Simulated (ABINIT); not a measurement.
**Run report: CoSi, hubbard response calculation (part 1 of 2)**

- system: CoSi (P1, 2 atoms in the cell)
- method: Kohn-Sham DFT of a periodic cell, PBEsol, DFT+U, JTH PAW PBE v2.0, spin-polarised (ABINIT 10.8.3)

The structure derives from a Materials Project entry.

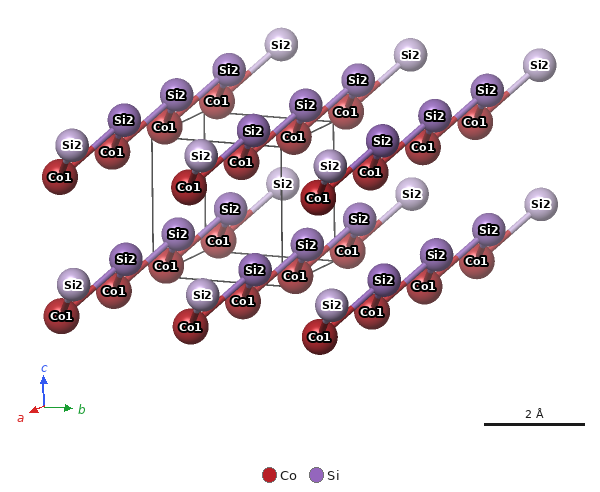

*The structure as given in the input (ball-and-stick view of the cell of the calculation, set on other vectors, repeated 3 × 3 × 2, seen slightly off an axis; neighbours outside the cell are drawn fainter; atoms are numbered from 1 in the order of the input). An atom can appear more than once, as a periodic image.*

The input
```
# Datasets
ndtset 2

# Pseudopotentials
pp_dirpath "./"
pseudos "Co.GGA_PBE-JTH.xml, Si.GGA_PBE-JTH.xml"

# Structure
acell 3*1.0
rprim
     5.4277859681    -0.0743034076     0.0183419463
    -0.0743034076     5.1835039444    -0.0455020351
     0.0183419463    -0.0455020351     5.3508263615
ntypat 2
znucl 27 14
natom 2
typat 1 2
chkprim 0
chksymtnons 0
tolsym 1.0e-6
xred
   0.9210680600   0.9948622900   0.9022598400
   0.5789319400   0.5051377100   0.5977401600

# Plane-wave basis
ecut 26.0
pawecutdg 26.0
pawxcdev 0
pawovlp 30

# k points
kptopt 2
ngkpt 4 5 4
nshiftk 1
shiftk 0.0 0.0 0.0

# Exchange and correlation
ixc -116133

# Bands and occupations
nband 15
occopt 3
tsmear 0.00183747

# Spin
nsppol 2
spinat
     0.0000000000     0.0000000000     2.0000000000
     0.0000000000     0.0000000000     0.0000000000
nsym 1

# DFT+U
usepawu 1
lpawu 2 -1
upawu 0.0 0.0 eV
jpawu 0.0 0.0 eV
dmatpuopt 1

# SCF cycle
nstep 120
tolvrs 1.0e-9

# Output
prteig 0
prtebands 0
prtden 0
prtwf 0

# Linear response
irdwfk 1
macro_uj 1
pawujat 1
pawujv1 -0.1 eV
pawujv2 0.1 eV
```

File gs.abi
```
# Pseudopotentials
pp_dirpath "./"
pseudos "Co.GGA_PBE-JTH.xml, Si.GGA_PBE-JTH.xml"

# Structure
acell 3*1.0
rprim
     5.4277859681    -0.0743034076     0.0183419463
    -0.0743034076     5.1835039444    -0.0455020351
     0.0183419463    -0.0455020351     5.3508263615
ntypat 2
znucl 27 14
natom 2
typat 1 2
chkprim 0
chksymtnons 0
tolsym 1.0e-6
xred
   0.9210680600   0.9948622900   0.9022598400
   0.5789319400   0.5051377100   0.5977401600

# Plane-wave basis
ecut 26.0
pawecutdg 26.0
pawxcdev 0
pawovlp 30

# k points
kptopt 2
ngkpt 4 5 4
nshiftk 1
shiftk 0.0 0.0 0.0

# Exchange and correlation
ixc -116133

# Bands and occupations
nband 15
occopt 3
tsmear 0.00183747

# Spin
nsppol 2
spinat
     0.0000000000     0.0000000000     2.0000000000
     0.0000000000     0.0000000000     0.0000000000
nsym 1

# DFT+U
usepawu 1
lpawu 2 -1
upawu 0.0 0.0 eV
jpawu 0.0 0.0 eV
dmatpuopt 1

# SCF cycle
nstep 120
tolvrs 1.0e-9

# Output
prteig 0
prtebands 0
prtden 0
```

Run as:
```bash
abinit gs.abi > log 2>&1
ln -s gso_WFK runi_DS1_WFK
ln -s gso_WFK runi_DS2_WFK
abinit run.abi > log 2>&1
lruj runo_DS1_LRUJ.nc runo_DS2_LRUJ.nc > lruj.log 2>&1
```

Output
```
.Version 10.8.3 of ABINIT
 DATASET    1 : space group P1 (#  1); Bravais aP (primitive triclinic)
================================================================================
 Values of the parameters that define the memory need for DATASET  1.
     intxc =       0    ionmov =       0      iscf =      17    lmnmax =      18
     lnmax =       6     mgfft =      27  mpssoang =       3    mqgrid =    3001
     natom =       2  nloc_mem =       2    nspden =       2   nspinor =       1
    nsppol =       2      nsym =       1    n1xccc =       1    ntypat =       2
    occopt =       3   xclevel =       2
       mpw =         965          nfft =       17496          nkpt =          42
 PAW method is used; the additional fine FFT grid is defined by:
   mgfftf=        27    nfftf =     17496
================================================================================
================================================================================

 DATASET    2 : space group P1 (#  1); Bravais aP (primitive triclinic)
================================================================================
 Values of the parameters that define the memory need for DATASET  2.
     intxc =       0    ionmov =       0      iscf =      17    lmnmax =      18
     lnmax =       6     mgfft =      27  mpssoang =       3    mqgrid =    3001
     natom =       2  nloc_mem =       2    nspden =       2   nspinor =       1
    nsppol =       2      nsym =       1    n1xccc =       1    ntypat =       2
    occopt =       3   xclevel =       2
       mpw =         965          nfft =       17496          nkpt =          42
 PAW method is used; the additional fine FFT grid is defined by:
   mgfftf=        27    nfftf =     17496
================================================================================
================================================================================

--------------------------------------------------------------------------------
------------- Echo of variables that govern the present computation ------------
--------------------------------------------------------------------------------
 -outvars: echo values of preprocessed input variables --------
            acell      1.0000000000E+00  1.0000000000E+00  1.0000000000E+00 Bohr
              amu      5.89332000E+01  2.80855000E+01
         atvshift1      -0.00367   -0.00367   -0.00367   -0.00367   -0.00367
                        -0.00367   -0.00367   -0.00367   -0.00367   -0.00367
                         0.00000    0.00000    0.00000    0.00000    0.00000
                         0.00000    0.00000    0.00000    0.00000    0.00000
         atvshift2       0.00367    0.00367    0.00367    0.00367    0.00367
                         0.00367    0.00367    0.00367    0.00367    0.00367
                         0.00000    0.00000    0.00000    0.00000    0.00000
                         0.00000    0.00000    0.00000    0.00000    0.00000
          chkprim           0
      chksymtnons           0
           diemix      4.50000000E-01
        dmatpuopt           1
             ecut      2.60000000E+01 Hartree
           irdwfk           1
              ixc     -116133
           jdtset        1    2
           kptopt           2
         kptrlatt        4    0    0      0    5    0      0    0    4
          kptrlen      2.14042050E+01
            lpawu           2      -1
         macro_uj        1
            natom           2
            nband          15
        natvshift        5
           ndtset           2
            ngfft          27      24      27
          ngfftdg          27      24      27
             nkpt          42
           nspden           2
           nsppol           2
            nstep         120
             nsym           1
           ntypat           2
           occopt           3
        pawecutdg      2.60000000E+01 Hartree
          pawovlp      3.0000000000E+01
           pawujv1    -3.6749322176E-03 Hartree
           pawujv2     3.6749322176E-03 Hartree
         pawxcdev           0
           prtden           0
        prtebands           0
           prteig           0
            prtwf           0
            rprim      5.4277859681E+00 -7.4303407600E-02  1.8341946300E-02
                      -7.4303407600E-02  5.1835039444E+00 -4.5502035100E-02
                       1.8341946300E-02 -4.5502035100E-02  5.3508263615E+00
          spgroup           1
           spinat      0.0000000000E+00  0.0000000000E+00  2.0000000000E+00
                       0.0000000000E+00  0.0000000000E+00  0.0000000000E+00
           tolsym      1.00000000E-06
           tolvrs      1.00000000E-09
           tsmear      1.83747000E-03 Hartree
            typat      1  2
          usepawu           1
           useylm           1
           xangst      2.6151873371E+00  2.6709581779E+00  2.5397657327E+00
                       1.6487833250E+00  1.3484325944E+00  1.6859785693E+00
            xcart      4.9419878350E+00  5.0473794500E+00  4.7994616589E+00
                       3.1157489252E+00  2.5481683026E+00  3.1860377502E+00
             xred      9.2106806000E-01  9.9486229000E-01  9.0225984000E-01
                       5.7893194000E-01  5.0513771000E-01  5.9774016000E-01
            znucl       27.00000   14.00000

================================================================================

 chkinp: Checking input parameters for consistency, jdtset=   1.

 chkinp: Checking input parameters for consistency, jdtset=   2.

================================================================================
== DATASET  1 ==================================================================

--- !DatasetInfo
iteration_state: {dtset: 1, }
dimensions: {natom: 2, nkpt: 42, mband: 15, nsppol: 2, nspinor: 1, nspden: 2, mpw: 965, }
cutoff_energies: {ecut:  26.0, pawecutdg:  26.0, }
electrons: {nelect:   2.10000000E+01, charge:   0.00000000E+00, occopt:   3.00000000E+00, tsmear:   1.83747000E-03, }
meta: {optdriver: 0, ionmov: 0, optcell: 0, iscf: 17, paral_kgb: 0, }
...

 Real(R)+Recip(G) space primitive vectors, cartesian coordinates (Bohr,Bohr^-1):
 R(1)=  5.4277860 -0.0743034  0.0183419  G(1)=  0.1842753  0.0026362 -0.0006093
 R(2)= -0.0743034  5.1835039 -0.0455020  G(2)=  0.0026362  0.1929718  0.0016319
 R(3)=  0.0183419 -0.0455020  5.3508264  G(3)= -0.0006093  0.0016319  0.1869030
 Unit cell volume ucvol=  1.5050283E+02 bohr^3
 Angles (23,13,12)=  9.09928675E+01  8.96033626E+01  9.16071829E+01 degrees

 Coarse grid specifications (used for wave-functions):

 getcut: wavevector=  0.0000  0.0000  0.0000  ngfft=  27  24  27
         ecut(hartree)=     26.000   => boxcut(ratio)=   2.01795

 Fine grid specifications (used for densities):

 getcut: wavevector=  0.0000  0.0000  0.0000  ngfft=  27  24  27
         ecut(hartree)=     26.000   => boxcut(ratio)=   2.01795

--- Pseudopotential description ------------------------------------------------
- pspini: atom type   1  psp file is ./Co.GGA_PBE-JTH.xml
 Pseudopotential format is: paw10
 basis_size (lnmax)=  6 (lmn_size= 18), orbitals=   0   0   1   1   2   2
 Spheres core radius: rc_sph= 2.10903434
 Shapefunction is SIN type: shapef(r)=[sin(pi*r/rshp)/(pi*r/rshp)]**2
 Radius for shape functions =  1.60384542
 Compensation charge density is not taken into account in XC energy/potential

- pspini: atom type   2  psp file is ./Si.GGA_PBE-JTH.xml
 Pseudopotential format is: paw10
 basis_size (lnmax)=  4 (lmn_size=  8), orbitals=   0   0   1   1
 Spheres core radius: rc_sph= 1.90944987
 Shapefunction is BESSEL type: shapef(r,l)=aa(1,l)*jl(q(1,l)*r)+aa(2,l)*jl(q(2,l)*r)
 Radius for shape functions =  1.60149249
 Compensation charge density is not taken into account in XC energy/potential

   4.16908843E+02                                ecore*ucvol(ha*bohr**3)
--------------------------------------------------------------------------------

-inwffil : will read wavefunctions from disk file runi_DS1_WFK

 ******************************************
 DFT+U Method used: FLL
 ******************************************

================================================================================

--- !BeginCycle
iteration_state: {dtset: 1, }
solver: {iscf: 17, nstep: 120, nline: 4, wfoptalg: 10, }
tolerances: {tolvrs: 1.00E-09, }
...

     iter   Etot(hartree)      deltaE(h)  residm     nres2   difmagsph maxmagsph
 ETOT  1  -150.28535652338    -1.503E+02 1.141E-06 1.508E-02 1.042E-01 1.042E-01
 ETOT  2  -150.28539362610    -3.710E-05 3.537E-06 3.276E-02 4.230E-03 1.084E-01
 ETOT  3  -150.28531597666     7.765E-05 4.875E-05 3.228E-05 2.642E-03 1.058E-01
 ETOT  4  -150.28531930685    -3.330E-06 1.031E-06 4.571E-05 3.975E-04 1.054E-01
 ETOT  5  -150.28531905136     2.555E-07 1.699E-07 7.002E-06 2.847E-04 1.051E-01
 ETOT  6  -150.28531905588    -4.519E-09 3.393E-08 9.564E-07 4.170E-04 1.047E-01
 ETOT  7  -150.28531909638    -4.050E-08 2.257E-08 7.214E-06 7.790E-04 1.039E-01
 ETOT  8  -150.28531907223     2.415E-08 1.319E-08 1.846E-06 1.755E-04 1.037E-01
 ETOT  9  -150.28531906790     4.334E-09 6.808E-09 4.276E-07 1.635E-04 1.036E-01
 ETOT 10  -150.28531906672     1.180E-09 2.225E-09 3.500E-09 1.150E-04 1.035E-01
 ETOT 11  -150.28531906686    -1.484E-10 1.733E-09 1.935E-09 2.177E-06 1.035E-01
 ETOT 12  -150.28531906693    -6.187E-11 5.731E-10 1.444E-10 9.441E-07 1.035E-01

 At SCF step   12       nres2   =  1.44E-10 < tolvrs=  1.00E-09 =>converged.

 Cartesian components of stress tensor (hartree/bohr^3)
  sigma(1 1)= -8.92581334E-04  sigma(3 2)= -3.76264103E-04
  sigma(2 2)= -2.29821798E-03  sigma(3 1)= -1.43062063E-03
  sigma(3 3)= -5.51088520E-04  sigma(2 1)= -4.27019928E-04

--- !ResultsGS
iteration_state: {dtset: 1, }
comment   : Summary of ground state results
lattice_vectors:
- [  5.4277860,  -0.0743034,   0.0183419, ]
- [ -0.0743034,   5.1835039,  -0.0455020, ]
- [  0.0183419,  -0.0455020,   5.3508264, ]
lattice_lengths: [   5.42833,    5.18424,    5.35105, ]
lattice_angles: [ 90.993,  89.603,  91.607, ] # degrees, (23, 13, 12)
lattice_volume:   1.5050283E+02
convergence: {deltae: -6.187E-11, res2:  1.444E-10, residm:  5.731E-10, diffor: null, }
etotal    :  -1.50285319E+02
entropy   :   0.00000000E+00
fermie    :   4.79684852E-01
cartesian_stress_tensor: # hartree/bohr^3
- [ -8.92581334E-04,  -4.27019928E-04,  -1.43062063E-03, ]
- [ -4.27019928E-04,  -2.29821798E-03,  -3.76264103E-04, ]
- [ -1.43062063E-03,  -3.76264103E-04,  -5.51088520E-04, ]
pressure_GPa:   3.6697E+01
xred      :
- [  9.2107E-01,   9.9486E-01,   9.0226E-01, Co]
- [  5.7893E-01,   5.0514E-01,   5.9774E-01, Si]
cartesian_forces: # hartree/bohr
- [  1.13561764E-01,   3.82709647E-02,   1.07401958E-01, ]
- [ -1.13561764E-01,  -3.82709647E-02,  -1.07401958E-01, ]
force_length_stats: {min:   1.60922719E-01, max:   1.60922719E-01, mean:   1.60922719E-01, }
...

 Integrated electronic and magnetization densities in atomic spheres:
 ------------------------------------------------------------------------------------------------------------
 Radius=ratsph(iatom), smearing ratsm=  0.0000. Diff(up-dn)=approximate z local magnetic moment.
    Atom    Radius    up_density   dn_density  Total(up+dn)  Diff(up-dn)
    1 Co   2.10903     8.071819     7.968359     16.040177     0.103460
    2 Si   1.90945     0.872433     0.874219      1.746653    -0.001786
 ------------------------------------------------------------------------------------------------------------
  Sum:                 8.944252     8.842578     17.786830     0.101674
 Total magnetization (from the atomic spheres):                0.101674
 Total magnetization (exact up - dn):                          0.100024

 ---------- DFT+U DATA ---------------------------------------------------

 ====== For Atom     1, occupations for correlated orbitals. lpawu =   2

 Atom   1. Occ. for lpawu and for spin  1 =   3.26858
 Atom   1. Occ. for lpawu and for spin  2 =   3.17765
 => On atom   1,  local Mag. for lpawu is       -0.090935

 == Occupation matrix for correlated orbitals:

 Occupation matrix for spin  1
     0.64889    0.01564   -0.00456    0.00221   -0.00089
     0.01564    0.66096    0.00052   -0.00034   -0.00287
    -0.00456    0.00052    0.65057   -0.00745    0.00088
     0.00221   -0.00034   -0.00745    0.66077   -0.00976
    -0.00089   -0.00287    0.00088   -0.00976    0.64739

 Occupation matrix for spin  2
     0.64342    0.01621   -0.00553    0.00212   -0.00086
     0.01621    0.65792    0.00106   -0.00037   -0.00298
    -0.00553    0.00106    0.58643   -0.00421   -0.00411
     0.00212   -0.00037   -0.00421    0.65652   -0.00876
    -0.00086   -0.00298   -0.00411   -0.00876    0.63337

 ---------- calculate U, (J) start ----------

 All pawujat  ok and equal to   1
 macro_uj=1 and nspden=2: standard determination of Hubbard U-parameter

*********************************************************************
************************  Linear Response U  ************************

 Info printed for perturbed atom:    1

  Perturbations           Occupations
 --------------- -----------------------------
    alpha [eV]     Unscreened      Screened
 --------------- -----------------------------
   0.0000000000   6.4361685197   6.4361685197
  -0.1000000000   6.4498567212   6.4462264807

                    Scalar response functions:
                    Chi0 [eV^-1]:     -0.30418
                    Chi [eV^-1]:      -0.10058

 The scalar U from the two-point regression scheme is   6.65487 eV.
*********************************************************************
*********************************************************************
Note: For more reliable linear regressions of the response
matrices, it is advised that you have more than two points.
See the LRUJ protocol for more information.
```

The ABINIT run behind this (2 atoms in its input) took 4.7 min (wall time) on one thread of Arm Neoverse V1. The host was shared with other jobs.
